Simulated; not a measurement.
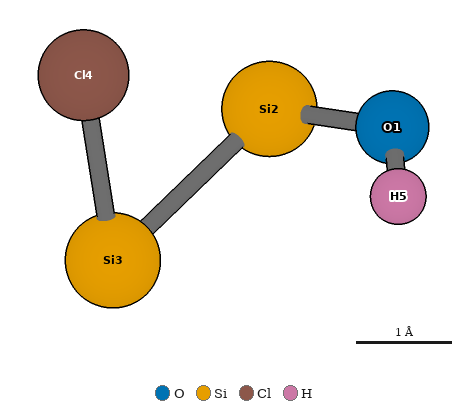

Fig. 1: The structure as given in the input (ball-and-stick view, seen at a tilt; atoms are numbered from 1 in the order of the input). Bond lengths as drawn: Cl–Si 2.14 Å, H–O 0.96 Å, O–Si 1.66 Å and Si–Si 2.46 Å.

## Si₂HClO: single-point calculation

The run: single-point calculation of Si₂HClO. Method and program: RKS B3LYP-D4/def2-TZVPP.

The geometry comes from this level: PBE0-D4/def2-TZVP.

### Input file
```yaml
crystal:
  periodic: [false, false, false]
  atoms:
    - {symbol: O, position_ang: [-0.461779, 1.414544, 0.053300]}
    - {symbol: Si, position_ang: [-1.003025, -0.121696, 0.397881]}
    - {symbol: Si, position_ang: [1.045202, -1.469682, 0.275162]}
    - {symbol: Cl, position_ang: [0.673744, -0.833943, 2.287000]}
    - {symbol: H, position_ang: [0.413133, 1.586906, -0.297718]}
basis:
  gaussian: {orbitals: def2-TZVPP}
hamiltonian: {xc: {name: B3LYP}, dispersion: d4}
```

Run on 2 threads of Intel Xeon, 15 GiB of memory available, shared host.

Launch command:
```bash
dft run in.yaml --threads 2 --pin off --events-out ev --progress --plain --max-ram 4352MiB
```

### Log
```
Functional definition: B3LYP
  name "B3LYP"
  cite "Stephens, Devlin, Chabalowski & Frisch, J. Phys. Chem. 98, 11623 (1994) doi:10.1021/j100096a001"
  cite "Becke, Phys. Rev. A 38, 3098 (1988) doi:10.1103/PhysRevA.38.3098"
  cite "Lee, Yang & Parr, Phys. Rev. B 37, 785 (1988) doi:10.1103/PhysRevB.37.785"
  cite "Vosko, Wilk & Nusair, Can. J. Phys. 58, 1200 (1980) doi:10.1139/p80-159"
  parameter a0 = 0.2
  parameter ax = 0.72
  parameter ac = 0.81
  exchange = (1 - a0 - ax)*slater_x + ax*b88_x + a0*exact_x
  correlation = (1 - ac)*vwn_rpa_c + ac*lyp_c
1105 factors; their error is unknown
mean field evaluation 1: about -30338.1379 eV, gradient 5.9e1 eV
mean field evaluation 2: about -30262.5586 eV, gradient 1.7e2 eV
mean field evaluation 4: about -30343.6509 eV, gradient 1.2e1 eV
mean field evaluation 8: about -30344.0205 eV, gradient 7.6e-2 eV
mean field evaluation 16: about -30344.0686 eV, gradient 9.6e-5 eV
mean field -30344.06864753 eV, -1115.1239548482 hartree, gradient 5.6e-5 eV, S^2 0.000000; 0 other end points of the search recorded, 0 dependent functions left out
reference -30344.06887510 eV, -1115.1239632114 hartree; 27, 27 occupied and 144, 144 virtual orbitals, 1105 factors
Total energy: -30344.36887938 eV, -1115.1349881653 hartree
```

### Summary

| quantity | value |
| --- | --- |
| outcome | converged |
| total energy | −30344.3689 eV |
| mean-field energy | −30344.0689 eV |
| dispersion energy | −0.3000 eV |
| SCF solution under orbital rotations | stable |
| wall time | 2 s (CPU time 3.7 s) |
| peak memory | 0.4 GiB |
